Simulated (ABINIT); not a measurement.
Related calculations, starting from GaN (P6_3mc).

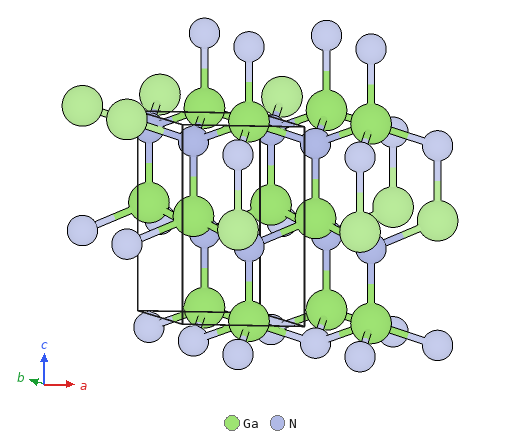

The structure (gallium green, nitrogen light blue). 2×2×1 cells are drawn. Some periodic images of atoms are drawn too.

The database entry behind the starting cell has ideal inner coordinates that were not refined, so it need not match the best structure at ambient conditions.

```xyz
4
Lattice="3.1900 0.0000 0.0000 -1.5950 2.7626 0.0000 0.0000 0.0000 5.1890" Properties=species:S:1:pos:R:3 pbc="T T T"
Ga    1.5950    0.9209    0.0000
Ga    0.0000    1.8417    2.5945
N     1.5950    0.9209    1.9459
N     0.0000    1.8417    4.5404
```

The cell and positions come from the Crystallography Open Database and are kept as given unless a step says otherwise.

Binding of the lowest exciton below the direct gap on several meshes. The term is the screened Coulomb energy of one cell of the mesh. Program: ABINIT 10.8.3.

| run | mesh cell's Coulomb term (eV) | binding (eV) |
| --- | --- | --- |
| 15×15×8 | 0.1604 | 0.165 |
| 12×12×8 | 0.1861 | 0.190 |
| 9×9×6 | 0.2481 | 0.251 |
| 6×6×4 | 0.3722 | 0.369 |

Q: Fit the values against the mesh cell's Coulomb term by a straight line and predict the withheld run, 12×12×6 (mesh cell's Coulomb term = 0.2048). How good is the prediction?

Least squares: the means are x = 0.2417 and y = 0.244 eV; Σ(x − x̄)(y − ȳ) = 0.02581 and Σ(x − x̄)² = 0.02677, so the slope is 0.9642.

binding: 0.011 +0.9642 x eV, with an r.m.s. residual of 0.001 eV. It predicts 0.208 eV; the run gave 0.208 eV, a miss of +0.000 eV, 0 % of the range of the series. The prediction is good.

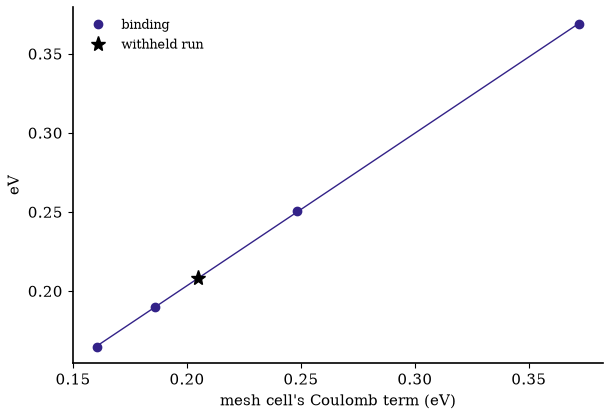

The fit and the withheld run.

The binding follows the mesh's own term while the mesh is too coarse to resolve the exciton, and levels off only beyond that, so no converged binding can be read from this line.

Limits: not at the basis limit; no spin-orbit coupling.

Wall times in the study that this comes from, which may hold more runs than are used here (ABINIT, PBE, GaN, 4 atoms, cutoff 45 Ha), all on 4 MPI ranks of Arm Neoverse V1, shared host:

| run | k-mesh | bands | empty bands | screening cutoff | wall time |
| --- | --- | --- | --- | --- | --- |
| SCF | 6×6×4 | – | – | – | 42 s |
| states at fixed density | 6×6×4 | 137 | – | – | 5.8 min |
| BSE | 6×6×4 | 27 | 1 | 3 Ha | 5.9 s |
| states at fixed density | 9×9×6 | 38 | – | – | 37 s |
| BSE | 9×9×6 | 27 | 1 | 3 Ha | 25 s |
| states at fixed density | 12×12×6 | 38 | – | – | 57 s |
| BSE | 12×12×6 | 27 | 1 | 3 Ha | 74 s |
| states at fixed density | 12×12×8 | 38 | – | – | 71 s |
| BSE | 12×12×8 | 27 | 1 | 3 Ha | 2.3 min |
| states at fixed density | 15×15×8 | 38 | – | – | 1.7 min |
| BSE | 15×15×8 | 27 | 1 | 3 Ha | 6.7 min |

Each time is that of one step. Some steps read the files of earlier runs, which need not all be listed here.

[Paths, hosts, dates, memory and timing lines, banners, echoed tables and standing remarks are left out of the program output.]

[Logs are printed without paths, hosts, clocks, repeated set-up lines and the standing remarks that a program may print on its own settings, such as how far it seeks lower states.]

[Runs of the session that timed out or met a known fault of the program may be left out.]

[Hosts, paths, dates, database ids (printed as entryN), source tags and the programs' standing remarks are cut or masked in the printed files.]

[G0W0 gaps are taken among the corrected bands and points alone; a level outside them can change the order at an edge.]

[Where the unnamed code stands beside ABINIT at settings called matched, ABINIT's density can come from a denser mesh and the files from another edition; pairs whose starting gaps differed by over 0.03 eV were left out, so agreement reads better than it is.]
